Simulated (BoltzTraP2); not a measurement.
# BeTe: S against the chemical potential

BeTe in the cubic space group F4̄3m, with a = 5.664 Å. Bands from the unnamed code with PBE and spin–orbit coupling, interpolated and summed by BoltzTraP2 with a constant relaxation time.

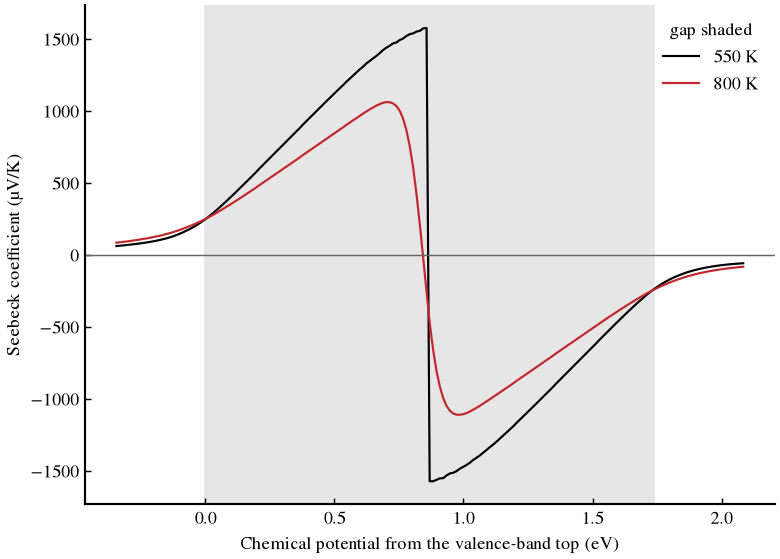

At 550 K S reaches 1574 µV/K on the hole side of the gap and −1574 µV/K on the electron side. It passes through zero at 0.86 eV, where the parts of holes and electrons cancel, close to the middle of the gap. The rule of Goldsmid and Sharp, E_g ≈ 2e|S|T at the largest |S|, gives 1.73 eV; the gap of these bands is 1.74 eV. PBE tends to make gaps too small, and the peaks with them.

Values given without a source come from calculations.

Measured cost of this study's runs, whether or not they are used above (PBE, spin-orbit, BeTe, 2 atoms), all on 2 threads of Arm Neoverse V2, shared host:

| program | run | k-mesh | cutoff | dense mesh | wall time |
| --- | --- | --- | --- | --- | --- |
| unnamed code | SCF | 8×8×8 | 420 eV | – | 5.8 s |
| unnamed code | SCF, dense-mesh levels and bands, from a saved state | 8×8×8 | 420 eV | 18×18×18 | 35 s |
| BoltzTraP2 | BoltzTraP2 interpolation and integration | – | – | 18×18×18 | 8 s |
